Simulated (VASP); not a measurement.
## A VASP study of Germanium (r2SCAN): structure first, properties next

Aim: relax Germanium with r2SCAN, compute its properties on that cell and hold them against experiment. The steps: full relaxation (r2SCAN), single point with fields (r2SCAN), bands along the symmetry lines (r2SCAN), total and projected DOS (r2SCAN), vibrations at Γ (r2SCAN), independent-particle dielectric function (r2SCAN), bands along the symmetry lines (r2SCAN + SOC), bands along the symmetry lines (HSE06) and band structure (TB-mBJ). Left out of this account: 1 further run (core levels: core levels are not valid at this level). The start is a cell from a database of measured crystal structures.

Calculated with VASP 6.6.1; r2SCAN; plane waves and PAW (Ge_d), in the first sound run; inputs show where later runs differ.

**Measured values to reproduce.**

“Evidence for spin-to-charge conversion by Rashba coupling in metallic states at the Fe/Ge(111) interface” (2016, pmc:5171917) quotes from earlier work for Ge, diamond (bulk germanium, literature value): lattice constant a (cubic lattice constant, quoted experimental value) 5.657 Å [quoted experimental value, passing remark in the paper's theory part; no source or …].

For Ge, diamond (Ge reference, 300 K), “Electronic and optical properties of SixGe1-x-ySny alloys lattice-matched to Ge” (2021, arxiv:2109.02782) gives, by photoreflectance: band gap (direct gap E0 (Gamma7c-Gamma8v)) 0.807 eV [room temperature; average of 10 fitting runs of the PR spectrum].

For Ge, diamond cubic (single-crystal Ge wafer used as reference), “Acceptor defects in polycrystalline Ge layers evaluated using linear regression analysis” (2022, pmc:9440008) quotes earlier work: Raman mode (Ge-Ge optical phonon peak at zone centre) 300 cm⁻¹ [reference value quoted for a single-crystal Ge substrate; passage does not show it was …].

Report form: the programs' logs are mostly left out.

### Step 1. The structure

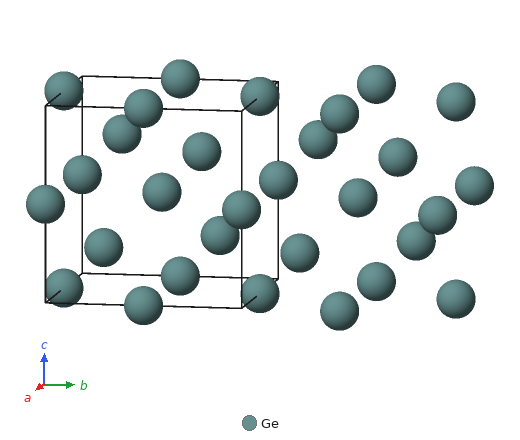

The cell as given, slightly off an axis (germanium teal). 1×2×1 cells are drawn. This picture shows the conventional cell, with its axes. Some periodic images of atoms are drawn too.

Coordinates:

```xyz
2
Lattice="0.0000 2.8289 2.8289 2.8289 0.0000 2.8289 2.8289 2.8289 0.0000" Properties=species:S:1:pos:R:3 pbc="T T T"
Ge    0.0000    0.0000    0.0000
Ge    1.4145    1.4145    1.4145
```

### Step 2. Full relaxation (r2SCAN)

The start need not lie at this functional's minimum. ISIF = 3 frees volume, shape and positions, and EDIFFG sets the threshold on forces and stress at which the search stops. r2SCAN adds the kinetic-energy density, costs more than a GGA and is run with LASPH.

INCAR

```
SYSTEM = Ge
PREC = Accurate
ENCUT = 410
EDIFF = 1E-06
NELM = 100
ISMEAR = 0
SIGMA = 0.05
LREAL = .FALSE.
ALGO = Normal
METAGGA = R2SCAN
LASPH = .TRUE.
NBANDS = 20
LORBIT = 11
LWAVE = .FALSE.
LCHARG = .FALSE.
KPAR = 2
IBRION = 2
NSW = 60
ISIF = 3
EDIFFG = -0.01
```

POSCAR

```
Ge
1.0
    0.0000000000      2.8289100000      2.8289100000
    2.8289100000      0.0000000000      2.8289100000
    2.8289100000      2.8289100000      0.0000000000
Ge
2
Direct
    0.0000000000      0.0000000000      0.0000000000
    0.2500000000      0.2500000000      0.2500000000
```

KPOINTS

```
Automatic mesh
0
Gamma
6 6 6
0 0 0
```

The projector-augmented-wave data sets are Ge_d (PBE family, release 64).

Started as:

```sh
$ mpirun -np 2 vasp_std
```

The job ended after 31 s (2 MPI ranks of Intel Xeon 6975P-C (Granite Rapids), shared host; peak memory 0.29 GiB).

The gap is read on the k-mesh alone, so it is an upper bound where the band edges lie off the mesh. The PAW data sets were made with PBE, which is usual practice but a small mismatch for other functionals. The run keeps the 48 symmetry operations of its start, so it cannot find a distortion of lower symmetry.

Little changed from the start: no atom moved by 0.005 Å and no cell edge by 0.1 %.

Numbers from this step:

```
electrons                       : 28
bands                           : 20
irreducible k-points            : 16
symmetry operations             : 48
free energy (TOTEN)             : -27.70 eV
Fermi energy                    : 4.973 eV
pressure                        : 0.03265 GPa
metallic                        : no
valence top at k                : 0, 0, 0
conduction bottom at k          : 0, 0, 0
least direct gap at k           : 0, 0, 0
SCF cycles over all ionic steps : 28
gap on the k-mesh               : 0.3780 eV
least direct gap on the k-mesh  : 0.3780 eV
```

It ends with forces that vanish by symmetry and a pressure of 0.03 GPa. The volume lies +0.3 % from that of the database's start.

### Step 3. Single point with fields (r2SCAN)

A single point on the relaxed cell gives a clean self-consistent state, with density, ELF and potential written out.

Changes to INCAR since step 2:

```diff
@@ -14,7 +14,5 @@
 LWAVE = .FALSE.
-LCHARG = .FALSE.
-KPAR = 2
-IBRION = 2
-NSW = 60
-ISIF = 3
-EDIFFG = -0.01
+LCHARG = .TRUE.
+ISIF = 2
+LELF = .TRUE.
+LVHAR = .TRUE.
```

POSCAR

```
Ge
1.0
    0.0000000000      2.8315135721      2.8315135721
    2.8315135721      0.0000000000      2.8315135721
    2.8315135721      2.8315135721      0.0000000000
Ge
2
Direct
    0.0000000000      0.0000000000      0.0000000000
    0.2500000000      0.2500000000      0.2500000000
```

KPOINTS is that of step 2.

Started as:

```sh
$ mpirun -np 2 vasp_std
```

Wall time 14 s (2 MPI ranks); peak memory 0.25 GiB; 28 s of CPU time.

Numbers from this step:

```
SCF cycles : 14
pressure   : 0.03491 GPa
```

Valence electrons inside each PAW sphere by angular momentum. Sphere charges, by row:

| atom | s (e) | p (e) | d (e) | tot (e) |
| --- | --- | --- | --- | --- |
| Ge1 | 1.098 | 1.296 | 10.02 | 12.42 |
| Ge2 | 1.098 | 1.296 | 10.02 | 12.42 |

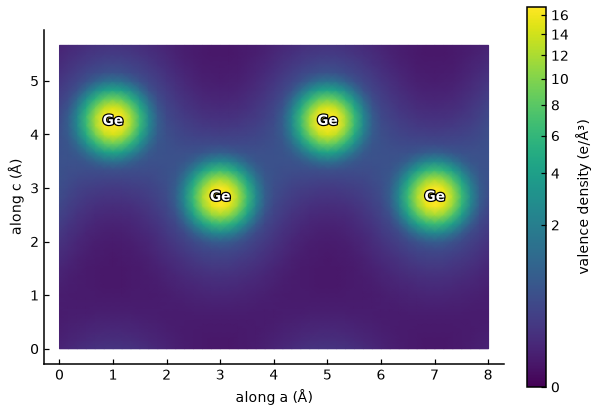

Valence density in the ac plane of a cell with a along [110], b along [-110] and c along [001] of the cube at fractional y = 0.000, with atoms of Ge within 0.2 Å of it. It is the smooth field of the valence electrons, not physical close to the nuclei. The map starts off the cell's origin, so that atoms lie inside it. The colour scale is stretched toward low values.

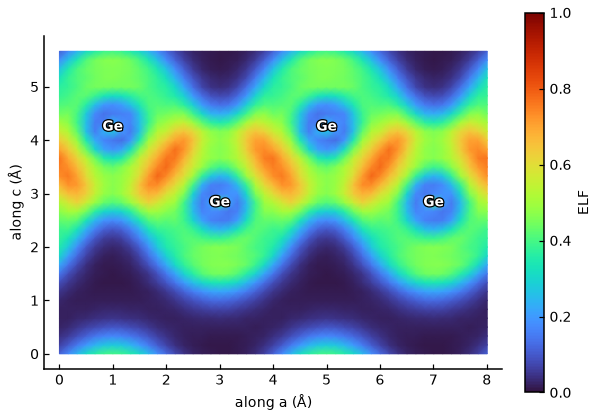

ELF in the ac plane of a cell with a along [110], b along [-110] and c along [001] of the cube at fractional y = 0.000, with atoms of Ge within 0.2 Å of it. It is the smooth field of the valence electrons, not physical close to the nuclei. The map starts off the cell's origin, so that atoms lie inside it.

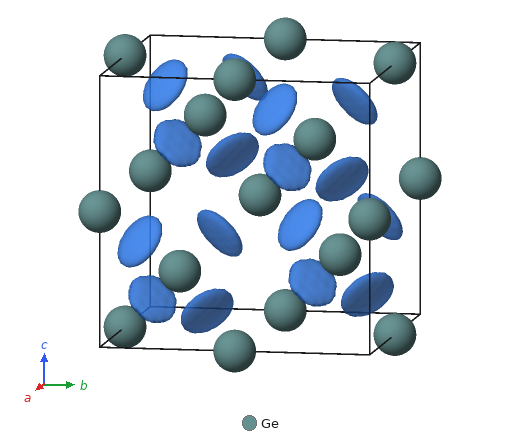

Surface of ELF = 0.71.

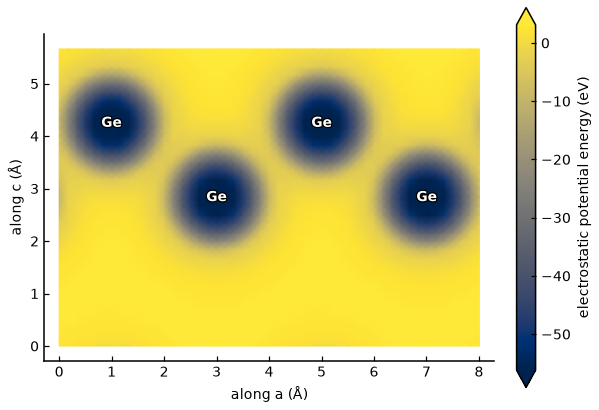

Electrostatic potential energy in the ac plane of a cell with a along [110], b along [-110] and c along [001] of the cube at fractional y = 0.000, with atoms of Ge within 0.2 Å of it. With pseudopotentials it is smooth inside the atoms' cores, unlike the true potential. The map starts off the cell's origin, so that atoms lie inside it.

In this run the pressure is 0.03 GPa, small enough to go on.

### Step 4. Bands along the symmetry lines (r2SCAN)

Levels along the symmetry lines show where the bands peak and cross; KPOINTS_OPT computes them in the converged potential.

INCAR

```
SYSTEM = Ge
PREC = Accurate
ENCUT = 410
EDIFF = 1E-06
NELM = 100
ISMEAR = 0
SIGMA = 0.05
LREAL = .FALSE.
ALGO = Normal
METAGGA = R2SCAN
LASPH = .TRUE.
NBANDS = 26
LORBIT = 11
LWAVE = .FALSE.
LCHARG = .FALSE.
KPAR = 2
```

POSCAR is that of step 3.

KPOINTS is that of step 3.

KPOINTS_OPT

```
Line mode
16
Line-mode
Reciprocal
  0.00000000   0.00000000   0.00000000 GAMMA
  0.50000000   0.00000000   0.50000000 X

  0.50000000   0.00000000   0.50000000 X
  0.50000000   0.25000000   0.75000000 W

  0.50000000   0.25000000   0.75000000 W
  0.37500000   0.37500000   0.75000000 K

  0.37500000   0.37500000   0.75000000 K
  0.00000000   0.00000000   0.00000000 GAMMA

  0.00000000   0.00000000   0.00000000 GAMMA
  0.50000000   0.50000000   0.50000000 L

  0.50000000   0.50000000   0.50000000 L
  0.62500000   0.25000000   0.62500000 U

  0.62500000   0.25000000   0.62500000 U
  0.50000000   0.25000000   0.75000000 W

  0.50000000   0.25000000   0.75000000 W
  0.50000000   0.50000000   0.50000000 L

  0.50000000   0.50000000   0.50000000 L
  0.37500000   0.37500000   0.75000000 K

  0.62500000   0.25000000   0.62500000 U
  0.50000000   0.00000000   0.50000000 X
```

Started as:

```sh
$ mpirun -np 2 vasp_std
```

The job ended after 78 s (2 MPI ranks; peak memory 0.31 GiB).

Spin-orbit coupling is off here; it would split degenerate levels, and it lifts a valence top of Ge p states by about 0.1 eV.

Numbers from this step:

```
bands                             : 26
Fermi energy                      : 4.972 eV
pressure                          : 0.04378 GPa
least gap on mesh and path        : 0.3780 eV
least direct gap on mesh and path : 0.3780 eV
```

Electronic bands along the path, in eV, zero at the valence-band top; v1 is the highest filled band, c1 the lowest empty one:

```csv
point,v3,v2,v1,c1,c2,c3,c4
Γ,0.00,0.00,0.00,0.38,2.71,2.71,2.71
X,-9.21,-3.22,-3.22,0.97,0.97,10.08,10.08
W,-9.10,-4.04,-4.04,4.67,4.67,5.06,5.06
K,-8.58,-4.48,-2.76,1.39,4.41,7.69,7.81
Γ,0.00,0.00,0.00,0.38,2.71,2.71,2.71
L,-7.85,-1.48,-1.48,0.43,3.99,3.99,7.65
U,-8.58,-4.48,-2.76,1.39,4.41,7.69,7.81
W,-9.10,-4.04,-4.04,4.67,4.67,5.06,5.06
L,-7.85,-1.48,-1.48,0.43,3.99,3.99,7.65
K,-8.58,-4.48,-2.76,1.39,4.41,7.69,7.81
jump to U,-8.58,-4.48,-2.76,1.39,4.41,7.69,7.81
X,-9.21,-3.22,-3.22,0.97,0.97,10.08,10.08
```

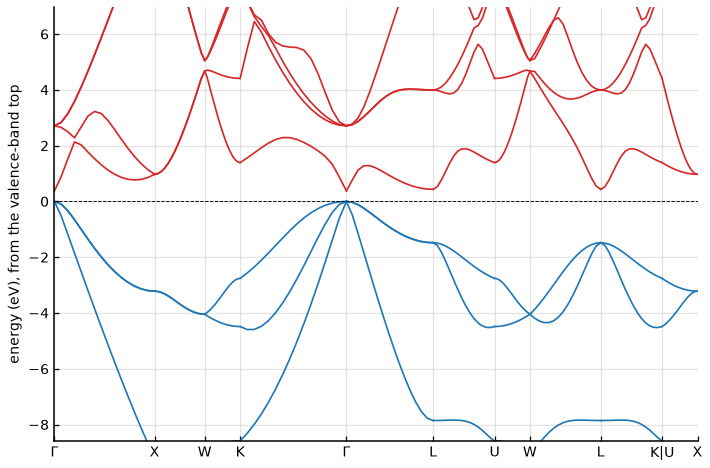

Electronic bands along the path; lines of filled and empty bands in two colours.

The path finds the gap of the mesh within 0.02 eV, so the mesh comes close to both band edges.

### Step 5. Total and projected DOS (r2SCAN)

A density of states needs more k-points than a total energy; ISMEAR = -5 takes tetrahedra, and LORBIT projects the states on the PAW spheres. The mesh is finer than in the run before.

Changes to INCAR since step 4:

```diff
@@ -5,3 +5,3 @@
 NELM = 100
-ISMEAR = 0
+ISMEAR = -5
 SIGMA = 0.05
@@ -16 +16,2 @@
 KPAR = 2
+NEDOS = 2001
```

POSCAR is that of step 4.

KPOINTS

```
Automatic mesh
0
Gamma
9 9 9
0 0 0
```

Started as:

```sh
$ mpirun -np 2 vasp_std
```

Elapsed: 32 s, on 2 MPI ranks; peak memory 0.31 GiB; 62 s of CPU time.

This step gave:

| Item | Value |
| --- | --- |
| irreducible k-points | 35 |
| free energy (TOTEN) | -27.73 eV |
| Fermi energy | 4.796 eV |
| pressure | 0.1277 GPa |
| gap on the k-mesh | 0.3765 eV |
| least direct gap on the k-mesh | 0.3765 eV |

The density of states has structure finer than the step of the table below, so its rows give means over 1 eV, whole bins alone (the curve runs from -12.0 to 8.32 eV). Peaks (eV: height): total -4.2: 1.55, 2.0: 1.91, 3.8: 1.80, 6.9: 1.58; Ge p -4.2: 0.684, -3.1: 0.759, 3.8: 0.565, 6.9: 0.583; Ge s -10.9: 0.559, -7.8: 0.614, 2.0: 0.336; Ge d 3.8: 0.217, 5.2: 0.195, 6.9: 0.193, 8.1: 0.188.

States under -12.0 eV and over 8.3 eV are left out. The density of states by energy, zero at the valence-band top; means over each step; values in states/eV/cell:

| energy (eV) | total | Ge p | Ge s | Ge d |
| --- | --- | --- | --- | --- |
| -11 | 0.806 | 0.0427 | 0.484 | 0.00765 |
| -10 | 0.576 | 0.0441 | 0.340 | 0.00739 |
| -9 | 0.142 | 0.0175 | 0.0783 | 0.00227 |
| -8 | 0.794 | 0.133 | 0.388 | 0.0124 |
| -7 | 0.497 | 0.0985 | 0.226 | 0.00913 |
| -6 | 0.266 | 0.0586 | 0.117 | 0.00614 |
| -5 | 0.162 | 0.0412 | 0.0656 | 0.00446 |
| -4 | 1.06 | 0.475 | 0.0617 | 0.0181 |
| -3 | 1.39 | 0.699 | 0.0468 | 0.0305 |
| -2 | 1.21 | 0.665 | 0.0229 | 0.0390 |
| -1 | 0.462 | 0.266 | 0.00567 | 0.0219 |
| 0 | 0.0418 | 0.0248 | 2.3e-4 | 0.00270 |
| 1 | 0.297 | 0.0610 | 0.0632 | 0.0247 |
| 2 | 1.50 | 0.372 | 0.266 | 0.128 |
| 3 | 0.893 | 0.269 | 0.120 | 0.0806 |
| 4 | 1.43 | 0.464 | 0.0891 | 0.167 |
| 5 | 1.17 | 0.392 | 0.0461 | 0.154 |
| 6 | 0.953 | 0.337 | 0.0358 | 0.128 |
| 7 | 1.21 | 0.449 | 0.0507 | 0.147 |

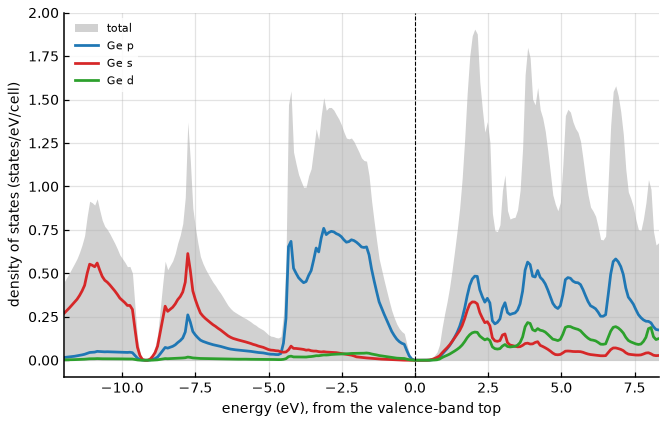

Density of states against energy.

The gap on this mesh is 0.38 eV. In the top eV of the valence band the largest shares in the PAW spheres are Ge p 58 % and Ge d 6 %; in the lowest eV of the conduction band, Ge s 22 %, Ge p 20 % and Ge d 8 %. The rest lies in smaller channels or between the spheres.

### Step 6. Vibrations at Γ (r2SCAN)

Zone-centre modes test whether the atoms sit at a minimum within this cell. IBRION = 6 takes the force constants from differences of forces between displaced cells, so the forces must be tight.

INCAR

```
SYSTEM = Ge
PREC = Accurate
ENCUT = 410
EDIFF = 1E-08
NELM = 100
ISMEAR = 0
SIGMA = 0.05
LREAL = .FALSE.
ALGO = Normal
METAGGA = R2SCAN
LASPH = .TRUE.
NBANDS = 20
LORBIT = 11
LWAVE = .FALSE.
LCHARG = .FALSE.
KPAR = 2
IBRION = 6
NFREE = 2
POTIM = 0.015
ISIF = 2
NSW = 1
```

POSCAR is that of step 5.

KPOINTS

```
Automatic mesh
0
Gamma
6 6 6
0 0 0
```

Started as:

```sh
$ mpirun -np 2 vasp_std
```

The job ended after 61 s (2 MPI ranks; peak memory 0.36 GiB; 2 min of CPU time).

The last energy, forces, stress and levels in OUTCAR belong to the last displaced cell, not to the cell of POSCAR.

This step gave:

- bands: 20
- irreducible k-points: 16
- pressure of the cell: 0.02953 GPa
- largest force of the cell: 0 eV/Å

Transverse limit, no LO-TO splitting. Modes at Γ:

```csv
mode,frequency (cm⁻¹),symmetry
1,0.0,acoustic
2,0.0,acoustic
3,0.0,acoustic
4,298.9,T2g
5,298.9,T2g
6,298.9,T2g
```

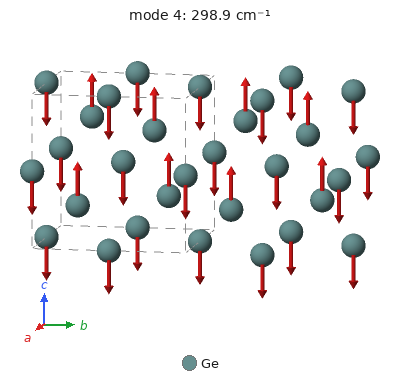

Displacement patterns of mode 4 at Γ; arrows are exaggerated. 1×2×1 conventional cells are drawn. Some periodic images of atoms are drawn too.

The three acoustic modes come out at zero, and all others are real. By the characters of their eigenvectors the optical modes sort into (cm⁻¹) Raman active: T2g 299. With a centre of inversion no mode is active in both.

### Step 7. Independent-particle dielectric function (r2SCAN)

LOPTICS sums transitions from filled to empty bands. The mesh is finer than in the run before. NBANDS is raised for it.

INCAR

```
SYSTEM = Ge
PREC = Accurate
ENCUT = 410
EDIFF = 1E-06
NELM = 100
ISMEAR = 0
SIGMA = 0.05
LREAL = .FALSE.
ALGO = Normal
METAGGA = R2SCAN
LASPH = .TRUE.
NBANDS = 30
LORBIT = 11
LWAVE = .FALSE.
LCHARG = .FALSE.
KPAR = 2
LOPTICS = .TRUE.
NEDOS = 1500
CSHIFT = 0.1
```

POSCAR is that of step 6.

KPOINTS

```
Automatic mesh
0
Gamma
9 9 9
0 0 0
```

Started as:

```sh
$ mpirun -np 2 vasp_std
```

Run time: 39 s. Hardware: 2 MPI ranks; peak memory 0.38 GiB.

With so small a gap the low-energy part of the spectrum hangs on the few k-points near the gap and is not converged. These are independent-particle spectra without excitons or local fields, and fine structure depends on the mesh and on CSHIFT.

This step gave:

```yaml
scf_cycles: 15
bands: 30
irreducible_k_points: 35
fermi_energy: 4.964 eV
pressure: 0.1237 GPa
```

The imaginary dielectric function, xx has structure finer than the step of the table below, so its rows give means over 2 eV, whole bins alone (the curve runs from 0 to 25.0 eV). Peaks (eV: height): 0.3: 51.8, 1.8: 36.3, 3.5: 24.7, 4.1: 34.1, 5.4: 20.7.

The imaginary dielectric function, xx by photon energy; means over each step:

```csv
photon energy (eV),"imaginary dielectric function, xx"
2,14.4
4,18.5
6,8.51
8,2.36
10,1.27
12,0.712
14,0.370
16,0.250
18,0.129
20,0.0835
22,0.0664
```

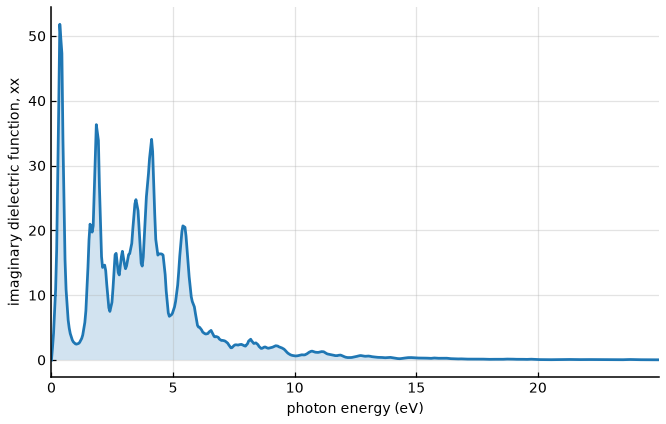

Imaginary dielectric function, xx, plotted against photon energy.

The real dielectric function, xx by photon energy:

```
photon energy (eV)  real dielectric function, xx
                 0                          50.8
                 1                          18.0
                 2                        -0.169
                 3                          10.3
                 4                          7.64
                 5                         -1.20
                 6                         -10.0
                 7                         -5.03
                 8                         -2.56
                 9                         -2.35
                10                         -2.06
                11                         -1.37
                12                         -1.35
                13                        -0.804
                14                        -0.625
                15                        -0.338
                16                        -0.182
                17                       -0.0650
                18                        0.0933
                19                         0.179
                20                         0.257
                21                         0.376
                22                         0.439
                23                         0.491
                24                         0.529
```

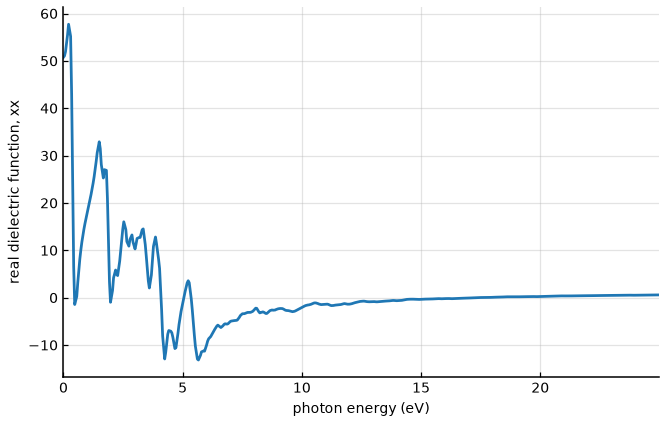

Real dielectric function, xx, plotted against photon energy.

The mean of ε2 over directions passes 5 % of its top at 0.09 eV, against a least direct gap of 0.38 eV on this mesh; what lies under the gap is the tail of the broadening by CSHIFT.

### Step 8. Bands along the symmetry lines (r2SCAN + SOC)

This step: r2SCAN, spin-orbit coupling; plane waves and PAW (Ge_d) (VASP 6.6.1).

The mesh alone shows little of the dispersion and can miss band extrema, so KPOINTS_OPT adds a path through the symmetry points after the self-consistent cycle. Spin-orbit coupling needs spinors and the noncollinear program, where each band holds one electron.

Changes to INCAR since step 7:

```diff
@@ -11,3 +11,7 @@
 LASPH = .TRUE.
-NBANDS = 30
+LNONCOLLINEAR = .TRUE.
+MAGMOM = 0 0 0 0 0 0
+NBANDS = 40
+GGA_COMPAT = .FALSE.
+LSORBIT = .TRUE.
 LORBIT = 11
@@ -16,4 +20 @@
 KPAR = 2
-LOPTICS = .TRUE.
-NEDOS = 1500
-CSHIFT = 0.1
```

POSCAR is that of step 7.

KPOINTS

```
Automatic mesh
0
Gamma
5 5 5
0 0 0
```

KPOINTS_OPT is that of step 4.

Started as:

```sh
$ mpirun -np 2 vasp_ncl
```

It took 6.2 min on 2 MPI ranks; peak memory 0.53 GiB.

This step gave:

* SCF cycles: 13
* bands: 40
* irreducible k-points: 10
* free energy (TOTEN): -27.66 eV
* Fermi energy: 5.030 eV
* pressure: -0.3009 GPa
* least gap on mesh and path: 0.2847 eV
* least direct gap on mesh and path: 0.2849 eV

On-site spin-orbit energy by atom:

```
atom  on-site spin-orbit energy (eV)
 Ge1                         -0.0172
 Ge2                         -0.0172
```

Electronic bands along the path, in eV, zero at the valence-band top; v1 is the highest filled band, c1 the lowest empty one:

| point | v4 | v3 | v2 | v1 | c1 | c2 | c3 | c4 |
| --- | --- | --- | --- | --- | --- | --- | --- | --- |
| Γ | 0.00 | 0.00 | 0.00 | 0.00 | 0.28 | 0.28 | 2.47 | 2.47 |
| X | -3.31 | -3.31 | -3.31 | -3.31 | 0.87 | 0.87 | 0.87 | 0.87 |
| W | -4.18 | -4.18 | -4.10 | -4.10 | 4.50 | 4.50 | 4.63 | 4.63 |
| K | -4.58 | -4.58 | -2.85 | -2.85 | 1.29 | 1.29 | 4.31 | 4.31 |
| Γ | 0.00 | 0.00 | 0.00 | 0.00 | 0.28 | 0.28 | 2.47 | 2.47 |
| L | -1.67 | -1.67 | -1.49 | -1.49 | 0.34 | 0.34 | 3.85 | 3.85 |
| U | -4.58 | -4.58 | -2.85 | -2.85 | 1.29 | 1.29 | 4.31 | 4.31 |
| W | -4.18 | -4.18 | -4.10 | -4.10 | 4.50 | 4.50 | 4.63 | 4.63 |
| L | -1.67 | -1.67 | -1.49 | -1.49 | 0.34 | 0.34 | 3.85 | 3.85 |
| K | -4.58 | -4.58 | -2.85 | -2.85 | 1.29 | 1.29 | 4.31 | 4.31 |
| jump to U | -4.58 | -4.58 | -2.85 | -2.85 | 1.29 | 1.29 | 4.31 | 4.31 |
| X | -3.31 | -3.31 | -3.31 | -3.31 | 0.87 | 0.87 | 0.87 | 0.87 |

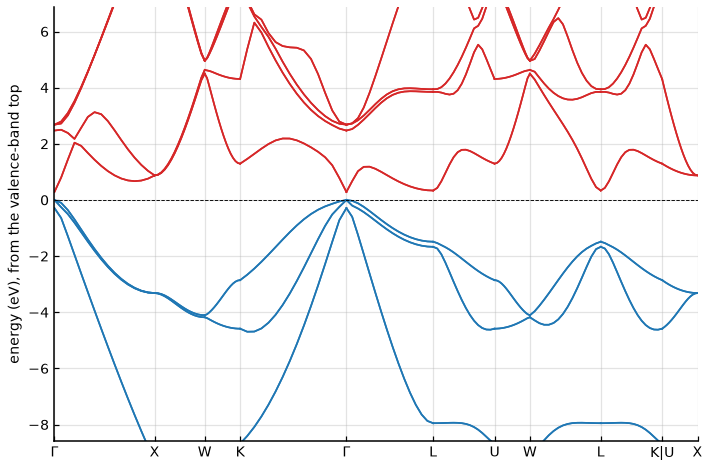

Electronic bands along the path; lines of filled and empty bands in two colours.

The gap moves by -0.09 eV against r2SCAN, which ran on another mesh.

The path shows a direct gap of 0.28 eV (valence top at Γ, conduction bottom at Γ).

[end of part 1 of 2]

[Lines on the potential files, build, host, timing and source positions are cut from VASP's logs without a mark.]

[Logs are printed without paths, hosts, clocks, repeated set-up lines and the standing remarks that a program may print on its own settings, such as how far it seeks lower states.]

[Hosts, paths, dates, database ids (printed as entryN), source tags and the programs' standing remarks are cut or masked in the printed files.]

[A measured line is paired with the nearest computed mode of its activity, which favours agreement.]

[In band tables of VASP the shares of atoms and orbitals are scaled to a sum of 1 inside the atoms' spheres.]
